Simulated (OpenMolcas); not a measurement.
# Run report: Cr⁴⁺, multiconfigurational calculation

System: Cr⁴⁺, among 3 point charges of −1 e at 2.13 Å, trigonal planar (D3h), whose field is part of the energies.
Method: state-averaged SS-CASPT2, IPEA shift 0.25, imaginary shift 0.1 hartree, closed shells 3s 3p correlated, active space 2 electrons in the shell 3d, basis ANO-RCC-VDZP, DKH2 scalar Hamiltonian, spin-orbit coupling by RASSI with atomic mean-field integrals (OpenMolcas).

Log (extracts):
```
--- CASPT2 ---
Orbital specifications:
      -----------------------

      Symmetry species                           1
                                                 a
      Frozen orbitals                            5
      Inactive orbitals                          4
      Active orbitals                            5
      Secondary orbitals                        20
      Deleted orbitals                           0
      Number of basis functions                 34
Type of calculation                        SS-CASPT2
      Fock operator                              state-specific
      IPEA shift                                 0.25
      Real shift                                 0.00
      Imaginary shift                            0.10
      The input orbitals will be transformed to quasi-canonical
Reference energy:       -1048.9851655590
      E2 (Non-variational):      -0.2278636116
      Shift correction:          -0.0000622830
      E2 (Variational):          -0.2279258947
      Total energy:           -1049.2130914537
      Residual norm:              0.0000000999
      Reference weight:           0.96496
      Contributions to the CASPT2 correlation energy
      Active & Virtual Only:         -0.0032006789
      One Inactive Excited:          -0.0770242956
      Two Inactive Excited:          -0.1476386371
Reference energy:       -1048.9833495598
      E2 (Non-variational):      -0.2294909141
      Shift correction:          -0.0000641353
      E2 (Variational):          -0.2295550494
      Total energy:           -1049.2129046092
      Residual norm:              0.0000001690
      Reference weight:           0.96440
      Contributions to the CASPT2 correlation energy
      Active & Virtual Only:         -0.0033121484
      One Inactive Excited:          -0.0779760754
      Two Inactive Excited:          -0.1482026903
::    CASPT2 Root  1     Total energy:  -1049.21309145
::    CASPT2 Root  2     Total energy:  -1049.21290461
::    CASPT2 Root  3     Total energy:  -1049.21290460
::    CASPT2 Root  4     Total energy:  -1049.20501625
::    CASPT2 Root  5     Total energy:  -1049.20498984
::    CASPT2 Root  6     Total energy:  -1049.20687351
::    CASPT2 Root  7     Total energy:  -1049.20679786
::    CASPT2 Root  8     Total energy:  -1049.14034650
::    CASPT2 Root  9     Total energy:  -1049.14034647
::    CASPT2 Root 10     Total energy:  -1049.12177199
--- CASPT2 ---
Orbital specifications:
      -----------------------

      Symmetry species                           1
                                                 a
      Frozen orbitals                            5
      Inactive orbitals                          4
      Active orbitals                            5
      Secondary orbitals                        20
      Deleted orbitals                           0
      Number of basis functions                 34
Type of calculation                        SS-CASPT2
      Fock operator                              state-specific
      IPEA shift                                 0.25
      Real shift                                 0.00
      Imaginary shift                            0.10
      The input orbitals will be transformed to quasi-canonical
Reference energy:       -1048.9106873757
      E2 (Non-variational):      -0.2415997553
      Shift correction:          -0.0000736056
      E2 (Variational):          -0.2416733610
      Total energy:           -1049.1523607366
      Residual norm:              0.0000001231
      Reference weight:           0.96140
      Contributions to the CASPT2 correlation energy
      Active & Virtual Only:         -0.0080465209
      One Inactive Excited:          -0.0775045887
      Two Inactive Excited:          -0.1560486457
Reference energy:       -1048.9106873755
      E2 (Non-variational):      -0.2414173258
      Shift correction:          -0.0000732907
      E2 (Variational):          -0.2414906165
      Total energy:           -1049.1521779920
      Residual norm:              0.0000001193
      Reference weight:           0.96147
      Contributions to the CASPT2 correlation energy
      Active & Virtual Only:         -0.0079833805
      One Inactive Excited:          -0.0772916837
      Two Inactive Excited:          -0.1561422616
::    CASPT2 Root  1     Total energy:  -1049.15236074
::    CASPT2 Root  2     Total energy:  -1049.15217799
::    CASPT2 Root  3     Total energy:  -1049.14926406
::    CASPT2 Root  4     Total energy:  -1049.14926404
::    CASPT2 Root  5     Total energy:  -1049.14695713
::    CASPT2 Root  6     Total energy:  -1049.11493895
::    CASPT2 Root  7     Total energy:  -1049.11220950
::    CASPT2 Root  8     Total energy:  -1049.11220948
::    CASPT2 Root  9     Total energy:  -1049.10962282
::    CASPT2 Root 10     Total energy:  -1049.10967296
::    CASPT2 Root 11     Total energy:  -1049.10191166
::    CASPT2 Root 12     Total energy:  -1049.10190968
::    CASPT2 Root 13     Total energy:  -1049.08536834
::    CASPT2 Root 14     Total energy:  -1049.08534947
::    CASPT2 Root 15     Total energy:  -1048.96542992
```

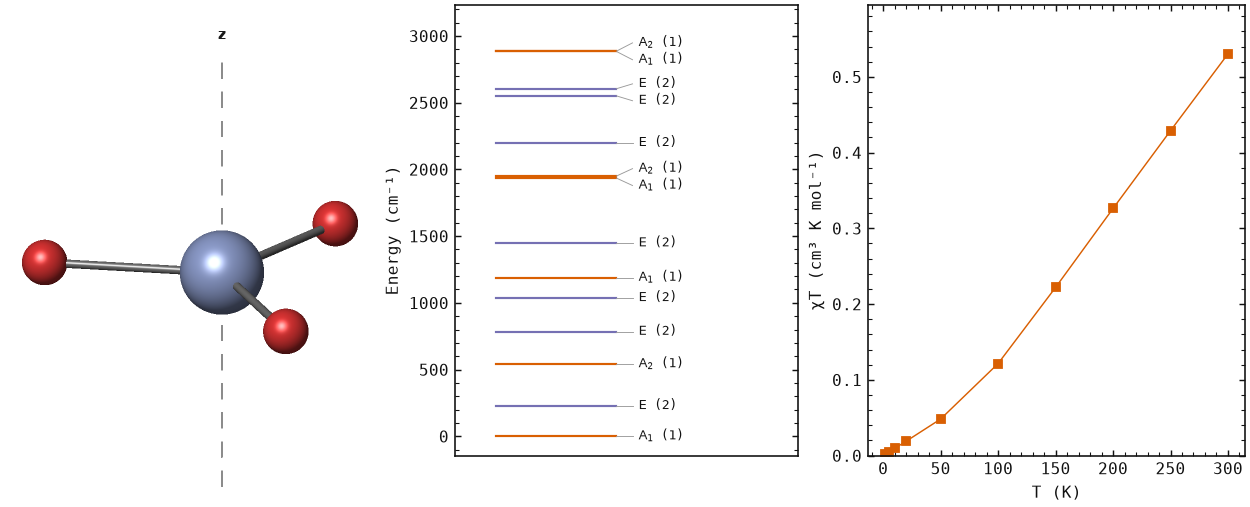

Figure 1. Cr⁴⁺ (3d²) among 3 point charges of −1 e at 2.13 Å, arranged as: trigonal planar (D3h), with its levels and susceptibility. Labels give the representation in O, Td, D4 or D3 as the site allows (double group for half-integer spin) where it could be assigned and, in brackets, the degeneracy; spin-free states, where drawn, share the zero of the spin-orbit levels. Powder susceptibility by Van Vleck's formula. The ground level is A₁, non-degenerate, 100 % from states of spin multiplicity 3. The next level lies at 227 cm⁻¹ (E). χT is close to 0 cm³ K mol⁻¹ at 2 K and 0.530 at 300 K, an effective moment of 2.06 μB.

Input file:
```
&GATEWAY
Coord
1

Cr 0.0 0.0 0.0
Basis=ANO-RCC-VDZP
Group=NoSym
NoMove
AngMom=0.0 0.0 0.0
AMFI
XField
3 Angstrom 0
2.130000 0.000000 0.000000 -1.000000
-1.065000 1.844634 0.000000 -1.000000
-1.065000 -1.844634 0.000000 -1.000000
&SEWARD
&RASSCF
FileOrb=start.orb
Symmetry=1
Spin=3
nActEl=2 0 0
Inactive=9
Ras2=5
CIRoot=10 10 1
SDav=10
CIMx=300
Iter=120 100
PrWF=0.3
OrbListing=Nothing
MaxOrb=0
>>> COPY $Project.JobIph JOB001
&RASSCF
FileOrb=start.orb
Symmetry=1
Spin=1
nActEl=2 0 0
Inactive=9
Ras2=5
CIRoot=15 15 1
SDav=15
CIMx=300
Iter=120 100
PrWF=0.3
OrbListing=Nothing
MaxOrb=0
>>> COPY $Project.JobIph JOB002
&RASSI
NrOfJobIphs=2 10 15
1 2 3 4 5 6 7 8 9 10
1 2 3 4 5 6 7 8 9 10 11 12 13 14 15
IphNames
JOB001
JOB002
EJob
SpinOrbit
DIPRint=1.0
SOCoupling=1000.0
Subsets=2
Property=9
'ANGMOM' 1 'ANGMOM' 2 'ANGMOM' 3 'MLTPL  1' 1 'MLTPL  1' 2 'MLTPL  1' 3
'AMFI' 1 'AMFI' 2 'AMFI' 3
SOProperty=3
'ANGMOM' 1 'ANGMOM' 2 'ANGMOM' 3
>>> COPY JOB001 $Project.JobIph
&CASPT2
Multistate=10 1 2 3 4 5 6 7 8 9 10
NoMult
Frozen=5
IPEA=0.25
Imaginary=0.1
MaxIter=60
WThr=0.0 0.3 0.05
PrWF=0.5
NoMix
>>> COPY JOB002 $Project.JobIph
&CASPT2
Multistate=15 1 2 3 4 5 6 7 8 9 10 11 12 13 14 15
NoMult
Frozen=5
IPEA=0.25
Imaginary=0.1
MaxIter=60
WThr=0.0 0.3 0.05
PrWF=0.5
NoMix
```

The file start.orb holds starting orbitals from an earlier step. A driver script formed the levels outside the program, from RASSI's spin-orbit matrix and the CASPT2 energies (for multi-state variants, the effective Hamiltonian), averaged over the components of each term or state. The log and the time are those of the CASPT2 step.

Results in brief:

| quantity | value |
| --- | --- |
| outcome | converged |
| energy of the lowest spin-free term | −1049.21309 hartree |
| energy of the lowest spin-orbit level | −1049.21615 hartree |
| CASPT2 correlation energy | −0.2279 hartree |
| largest spread among components of a term | 40.1 cm⁻¹ |
| lowest reference weight | 0.956 |
| hardware | 1 CPU thread, shared host |
| wall time | 3.4 s |

Notes:

Limits: point charges lack covalency, field too small at true ligand charges.
